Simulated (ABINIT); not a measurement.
# Band structure of HfS₂

HfS₂, trigonal, space group P3̄m1 (No. 164), with a = 3.640 Å and c = 6.056 Å. The plot shows bands computed with PBE in ABINIT (a plane-wave cutoff of 680 eV). Dots are the computed points. Zero is the top of the valence band.

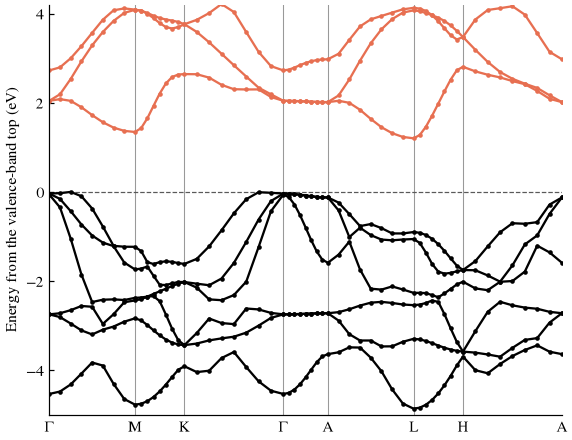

On the lines shown, the highest filled state is between Γ and M (about 25 % of the way from Γ), the lowest empty one at L. That makes an indirect gap of 1.20 eV. Vertical transitions start at 2.00 eV, between Γ and M (about 38 % of the way from Γ). Another maximum, between Γ and K (about 25 % of the way from Γ), lies only 7 meV lower. The top valence bands (6 of them) reach down to −4.9 eV. Gaps from PBE tend to fall short of measured ones, often by a third or more. The run leaves out spin–orbit coupling, which for Hf splits and shifts bands noticeably.

Measured cost of this study's runs, whether or not they are used above (ABINIT, PBE, HfS2, 3 atoms, cutoff 25 Ha), all on 8 MPI ranks of Intel Xeon Platinum 8488C (Sapphire Rapids), shared host:

| run | k-mesh | wall time |
| --- | --- | --- |
| SCF | 6×6×4 | 9 s |
| bands | – | 10 s |

Each time is that of one step. Some steps read the files of earlier runs, which need not all be listed here.
